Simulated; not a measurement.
Single-point calculation, with input and output: Ca$_{3}$AsBr$_{3}$

Ca$_{3}$AsBr$_{3}$ (7 atoms in the cell), computed with DFT r2SCAN, scalar-relativistic, plane waves, PAW, no spin polarisation.

The structure derives from a Materials Project entry. Figures and captions count atoms from 1; the log counts them from 0 in places.

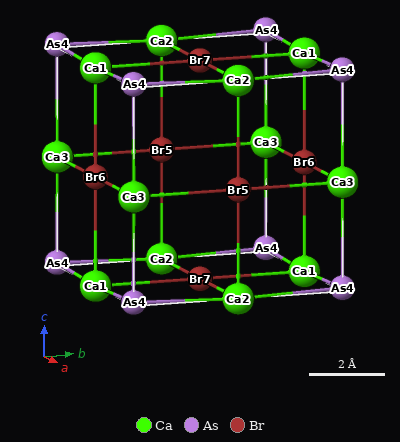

*The structure as given in the input (ball-and-stick view of the cell of the calculation, seen slightly off an axis; atoms are numbered from 1 in the order of the input). An atom can appear more than once, as a periodic image.*

**Summary**

| quantity | value |
| --- | --- |
| outcome | converged |
| space group (tolerance 0.01 Å) | P1 (1) |
| electrons treated | 66 |
| free energy | −18722.4541 eV |
| Fermi energy | 6.436 eV |
| gap on the k-point mesh | 2.03 eV |
| pressure | −0.12 GPa |
| largest force (length of the vector) | 0.764 eV/Å |
| hardware | 2 threads of Arm Neoverse N1, 98 GiB of memory available, shared host |
| wall time | 91 s (CPU time 3 min) |
| peak memory | 0.85 GiB |

**The input**
```yaml
crystal:
  lattice:
    - [5.93247235, 0.0, 0.0]
    - [0.0, 5.93247235, 0.0]
    - [0.0, 0.0, 5.93247235]
  atoms:
    - { symbol: Ca, position: [0.5, 0.0, 0.0] }
    - { symbol: Ca, position: [0.0, 0.5, 0.0] }
    - { symbol: Ca, position: [0.0, 0.0, 0.5] }
    - { symbol: As, position: [-0.0213466124, 0.0061037114, 0.0120986041] }
    - { symbol: Br, position: [0.0, 0.5, 0.5] }
    - { symbol: Br, position: [0.5, 0.0, 0.5] }
    - { symbol: Br, position: [0.5, 0.5, 0.0] }
basis:
  ecutwfc: 500
  fft_grid_basis: typed
kpoints:
  mp_grid: { grid: [4, 4, 4] }
hamiltonian:
  xc: r2scan
  pseudopotentials: { kind: paw }
scf:
  occupations: { method: gaussian, width: 0.05 }
output:
  forces: true
  stress: true
  eigenvalues: true
  bader: true
  write_density: true
  volumetric_format: npy
```

Launch command:
```bash
dft run input.yaml --threads 2 --pin off --max-ram 4096MiB --backend cpu --events-out ev --progress --plain --runs-dir out
```

**The program's output**
```
Engine: dft, aarch64-unknown-linux-gnu
Pseudopotentials: kind: paw
Pseudopotential: Ca, paw, valence charge 10, recommended cutoff 500 eV (meta_gga), Ca.paw
Pseudopotential: As, paw, valence charge 15, recommended cutoff 500 eV (meta_gga), As.paw
Pseudopotential: Br, paw, valence charge 7, recommended cutoff 500 eV (meta_gga), Br.paw
Functional definition: r2SCAN
  parameter k0 = 0.174
  parameter k1 = 0.065
  parameter a1 = 4.9479
  exchange = r2scan_x(k0 = k0, k1 = k1, a1 = a1)
  correlation = r2scan_c
Crystal: 7 atoms, lattice volume = 208.789 Å³
Basis set: ecut = 500 eV, 5257 PW (Γ), exchange–correlation on 180×180×180 points (64 copies of the dense FFT grid, shifted against one another)
Bands: 40, of which v1, the nominal top of the filled ones, is band 33 counted from 1 (32 counted from 0)
Symmetry: 1 space group operations
Space group: P1 (ITA 1), of the structure as read, at distance tolerance 5.9e-5 Å
k-points: 36 of 64 (time reversal used)
Non-local potential: Ca, projectors of the file, l = 0: 3, l = 1: 2, l = 2: 2
Non-local potential: As, projectors of the file, l = 0: 2, l = 1: 2, l = 2: 3, l = 3: 1
Non-local potential: Br, projectors of the file, l = 0: 2, l = 1: 2, l = 2: 2
PAW form: soft (Blöchl's): semilocal exchange-correlation on the pseudo side does not see the compensation charge
PAW frozen core: Ca, regenerated for the run's functional (the file was generated under x = pbe(κ = 0.804, μ = 0.2195149727645171), c = pbe(β = 0.06672455060314922))
PAW frozen core: As, regenerated for the run's functional (the file was generated under x = pbe(κ = 0.804, μ = 0.2195149727645171), c = pbe(β = 0.06672455060314922))
PAW frozen core: Br, regenerated for the run's functional (the file was generated under x = pbe(κ = 0.804, μ = 0.2195149727645171), c = pbe(β = 0.06672455060314922))
PAW one-centre angular grid: Ca, 302 points (default); XC on 160 Gauss nodes
PAW one-centre angular grid: As, 590 points (default); XC on 160 Gauss nodes
PAW one-centre angular grid: Br, 302 points (default); XC on 160 Gauss nodes
Initial density: superposition of atomic densities (neutral atoms: chi_scale 0, normalization atom), corrected by the library's trained network
Initial wavefunctions: pseudopotential atomic-orbital guess
Functional: x = r2scan, c = r2scan; τ floored in thin density (d = 2e-4 eV/Å³)
SCF iter   1: F=—  HF=-18722.360623 eV  |F-HF|=—  |Δ(HF+E_count)|=         —  Δρ=4.95e-3  dr2=9.05e-2  dr2_τ=2.01e-2  ethr=1.77e-3  ⟨swp⟩=13.4  Hψ=8569  notcnv=0
preconditioner: auto → Resta (q_TF=auto, 2.252 Å⁻¹)  ε∞=3.9  [insulator: Δε(μ)=2.205 eV  Ē_g=7.679 eV  σ=0.050 eV  W_gap=1.00  n_scr=32 (ndim 8)  ℏωp=13.1 eV  f_vac=0.043  D(μ)=0.00/eV (n_scr^D=0)  ε∞_Penn≈3.9]
SCF iter   2: F=—  HF=-18722.457641 eV  |F-HF|=—  |Δ(HF+E_count)|=   9.70e-2  Δρ=2.10e-3  dr2=1.57e-2  dr2_τ=4.29e-4  ethr=1.37e-4  ⟨swp⟩=3.5  Hψ=3159  notcnv=0  defer=79
SCF iter   3: F=—  HF=-18722.454258 eV  |F-HF|=—  |Δ(HF+E_count)|=   3.38e-3  Δρ=6.81e-4  dr2=1.39e-3  dr2_τ=6.74e-5  ethr=2.37e-5  ⟨swp⟩=2.2  Hψ=2619  notcnv=0  defer=79
SCF iter   4: F=—  HF=-18722.454172 eV  |F-HF|=—  |Δ(HF+E_count)|=   8.64e-5  Δρ=2.95e-4  dr2=2.09e-4  dr2_τ=1.31e-5  ethr=2.10e-6  ⟨swp⟩=2.0  Hψ=2441  notcnv=0  defer=79
SCF iter   5: F=—  HF=-18722.454197 eV  |F-HF|=—  |Δ(HF+E_count)|=   2.49e-5  Δρ=4.73e-5  dr2=1.13e-5  dr2_τ=4.18e-7  ethr=3.16e-7  ⟨swp⟩=2.6  Hψ=2182  notcnv=0  defer=79
SCF iter   6: F=—  HF=-18722.454124 eV  |F-HF|=—  |Δ(HF+E_count)|=   7.23e-5  Δρ=1.35e-5  dr2=1.13e-6  dr2_τ=3.55e-8  ethr=1.72e-8  ⟨swp⟩=2.4  Hψ=2184  notcnv=0  defer=79
SCF iter   7: F=-18722.454125 eV  HF=-18722.454125 eV  |F-HF|=5.24e-8  |Δ(HF+E_count)|=   4.66e-7  Δρ=4.44e-6  dr2=9.68e-8  dr2_τ=2.89e-9  ethr=1.52e-10  ⟨swp⟩=14.5  Hψ=7956  notcnv=0
SCF 1 converged in 7 iterations: F = -18722.454125 eV  dr2 = 9.68e-8
  greatest PAW one-centre occupation: 0.999 electrons in one spin orbital (limit 2), on the As atom at site 3 (counted from 0), in its partial waves of l = 2
SCF converged after 7 iterations
Free energy (F): -18722.454125 eV
Harris-Foulkes:  -18722.454125 eV  (|F-HF|=5.24e-8)
Internal energy: -18722.454125 eV  (E = F + TS)
E sigma→0 (E₀):  -18722.454125 eV
Fermi energy:    6.436320 eV
--- Per-component energies (eV) ---
  E_band       = -832.236843
  E_kinetic    = 1341.282597
  E_local      = -5650.265488  (includes V_loc(G=0)·N_el)
  E_nonlocal   = -271.120453
  E_hartree    = 2350.550764
  E_xc         = -1240.497245
  E_vxc        = -1014.092198  (∫ρ·V_xc dr)
  E_paw        = -11249.548787  (= ΣΔE_a)
  E_vpaw       = 4.199515  (= ΣTr[D̂ρ^β])
  E_aug_tail   = -0.000020  (compensation charges beyond the density's cutoff)
  E_vtau       = 56.652994  (kinetic-family band-sum trace: ∫τ·v_τ [+ j·A + Jᵃ·Aᵃ] dr)
  E_ewald      = -4000.261509
  E_core_change = -2.593985  (= ΣΔE_core)
  E_smearing   = -0.000000  (= −TS)
  E_closure    = 0.000000  (closes the sum)
  Σ components = -18722.454125   (vs F -18722.454125, Δ=0.00e0)
--- Forces (eV/Å), atoms counted from 1 ---
  atom   1  Ca    -0.35521659     0.01353865     0.02679474
  atom   2  Ca    -0.05344688     0.09495000     0.03040753
  atom   3  Ca    -0.05181867     0.01489607     0.19162538
  atom   4  As     0.65171239    -0.17820065    -0.35737349
  atom   5  Br     0.01924484     0.03003927     0.05937683
  atom   6  Br    -0.10534484    -0.00560433     0.06017489
  atom   7  Br    -0.10497659     0.03033683    -0.01105324
  max |Σ_I F_I| component: 1.54e-4 eV/Å
--- Stress (GPa, compression-positive) ---
        0.023142       0.019503       0.039058
        0.019503      -0.216186      -0.010724
        0.039058      -0.010724      -0.154470
  P = ⅓ Tr σ = -0.1158 GPa (-1.158 kbar)
--- Band table (eV; the first three rows and the last of 36) ---
  k-point 0: bands = ["-37.0539", "-37.0445", "-37.0209", "-28.3874", "-28.3865", "-28.3777", "-28.3770", "-28.3763", "-17.2599", "-17.2591", "-17.2517", "-17.2466", "-17.2264", "-17.2263", "-17.0630", "-17.0566", "-17.0385", "-10.7946", "-10.5642", "-10.5593", "-3.7780", "0.9338", "0.9344", "0.9363", "1.6030", "1.6035", "1.6051", "2.4101", "2.4135", "2.4148", "5.4006", "5.4065", "5.4190", "7.4536", "7.4805", "7.4936", "8.3582", "9.2746", "9.2778", "9.2882"]
  k-point 1: bands = ["-37.0536", "-37.0446", "-37.0209", "-28.3875", "-28.3867", "-28.3777", "-28.3770", "-28.3763", "-17.2646", "-17.2586", "-17.2501", "-17.2470", "-17.2323", "-17.2269", "-17.0639", "-17.0598", "-17.0391", "-10.7418", "-10.5797", "-10.5281", "-3.7326", "0.9175", "1.0226", "1.0262", "1.3514", "1.5269", "1.5280", "2.1912", "2.3210", "2.3253", "4.6802", "5.1629", "5.1867", "7.5842", "8.1725", "8.1908", "8.8960", "9.0478", "9.4988", "9.6037"]
  k-point 2: bands = ["-37.0533", "-37.0448", "-37.0210", "-28.3877", "-28.3868", "-28.3777", "-28.3770", "-28.3763", "-17.2702", "-17.2572", "-17.2483", "-17.2474", "-17.2382", "-17.2276", "-17.0651", "-17.0628", "-17.0397", "-10.6476", "-10.6392", "-10.4937", "-3.6872", "0.9228", "1.1206", "1.1823", "1.1850", "1.3742", "1.3744", "1.9698", "2.2409", "2.2448", "4.1592", "4.9860", "5.0013", "7.7554", "8.7769", "9.1754", "9.1859", "9.4136", "9.4771", "9.5619"]
  k-point 35: bands = ["-37.0531", "-37.0447", "-37.0210", "-28.3882", "-28.3873", "-28.3777", "-28.3770", "-28.3763", "-17.3062", "-17.2970", "-17.2917", "-17.2239", "-17.2095", "-17.2065", "-17.1203", "-17.0354", "-17.0190", "-10.5047", "-10.4986", "-10.4964", "-3.4104", "0.3752", "0.3777", "0.3856", "0.8442", "1.4205", "1.4222", "1.4272", "2.5946", "2.5984", "4.3916", "4.3934", "4.4019", "9.6967", "9.7033", "9.7111", "10.1158", "10.2122", "10.3515", "10.3655"]
--- Bader charges: 7 sites ---
  site symbol  charge [e]  shift [e]
     0     Ca      1.5062     0.0001
     1     Ca      1.5098     0.0002
     2     Ca      1.5089     0.0002
     3     As     -2.0193     0.0003
     4     Br     -0.8352     0.0001
     5     Br     -0.8352     0.0001
     6     Br     -0.8352     0.0001
  estimated error of the sums over rays = 5.0e-4 e
```

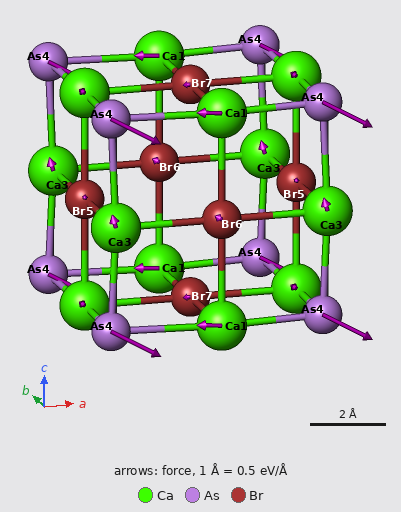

*Forces on the atoms as pink arrows (ball-and-stick view of the cell of the calculation, seen slightly off an axis; atoms are numbered from 1 in the order of the input).*

The largest act on As4 (0.76 eV/Å); Ca1 (0.36 eV/Å). The geometry is not a stationary point of this energy.

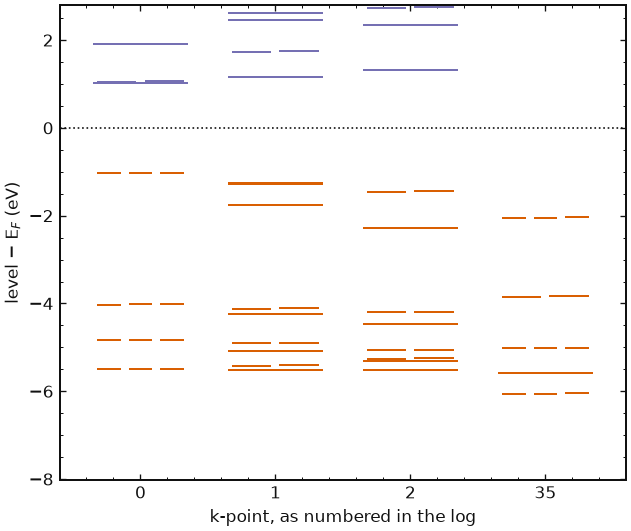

*Kohn–Sham levels near the Fermi level (dotted) at the few k-points that the log prints; levels within 0.02 eV of each other stand side by side.*

Among these points the highest filled and lowest empty levels are 2.03 eV apart, which is the gap on the mesh.
